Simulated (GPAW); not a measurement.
The O K edge of atom 3 in LiMnO2 (C2/m), with 2 Mn at 1.92 Å, 2 Li at 2.09 Å, 1 Li at 2.26 Å and 1 Mn at 2.33 Å (distorted octahedral, site symmetry m), was computed in 2 ways: full core hole (charged cell) and no core hole. Program and functional: GPAW, LDA + U, Gaussian full width 0.9 eV up to 4 eV, rising linearly to 3.5 eV at 25 eV; cells of 8 and 32 atoms (the run without a hole in the smaller).

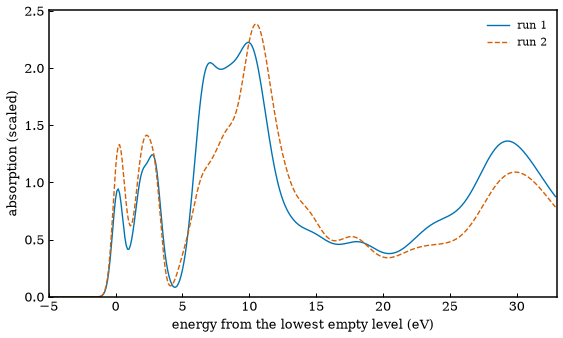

Each run is counted from its own lowest empty level or Fermi level and scaled to a mean of 1 over its first 20 eV.

Q: Which run is which?

Run 1: full core hole (charged cell) (area from −2 to 6 eV 4.4, main maxima 0.2 eV (0.94), 2.8 eV (1.24), 7.1 eV (2.05) and 9.9 eV (2.23)). Run 2: no core hole (area from −2 to 6 eV 5.0, main maxima 0.3 eV (1.33), 2.3 eV (1.41) and 10.5 eV (2.39)). With each curve scaled to its own mean, the area from −2 to 6 eV with the hole is 4.4 against 5.0, and the centre of weight from −1 to 20 eV moves by -0.2 eV (first and strongest maxima below 20 eV: 0.3 eV (1.33), 2.3 eV (1.41) and 10.5 eV (2.39) without the hole, 0.2 eV (0.94), 2.8 eV (1.24), 7.1 eV (2.05) and 9.9 eV (2.23) with it): the weight at the onset falls, probably as the absorber's own filled states drop away from the neighbours' empty ones and mix less with them.

What the underlying runs cost (GPAW, LDA+U, spin-polarised, LiMnO2, cutoff 500 eV), all on 4 MPI ranks of Intel Xeon 6975P-C (Granite Rapids), shared host:

| run | atoms | k-mesh | spectrum's k-mesh | empty bands | core hole | wall time |
| --- | --- | --- | --- | --- | --- | --- |
| SCF | 8 | 4×8×8 | – | – | – | 1.8 min |
| core-level spectrum | 8 | 4×8×8 | 3×6×6 | 57 | – | 2.9 min |
| core-level spectrum | 32 | 2×2×2 | 3×3×2 | 217 | FCH | 12 min |

[Hosts, paths, dates, database ids (printed as entryN), source tags and the programs' standing remarks are cut or masked in the printed files.]

[Lists of maxima count a maximum above −3 eV only where it reaches 4 % of the highest in the window and stands out from its surroundings by 2 % of it (1.5 % where it reaches 55 %); shoulders and weaker maxima are passed over, and of the rest the first, up to two pre-edge ones and the few strongest are named.]
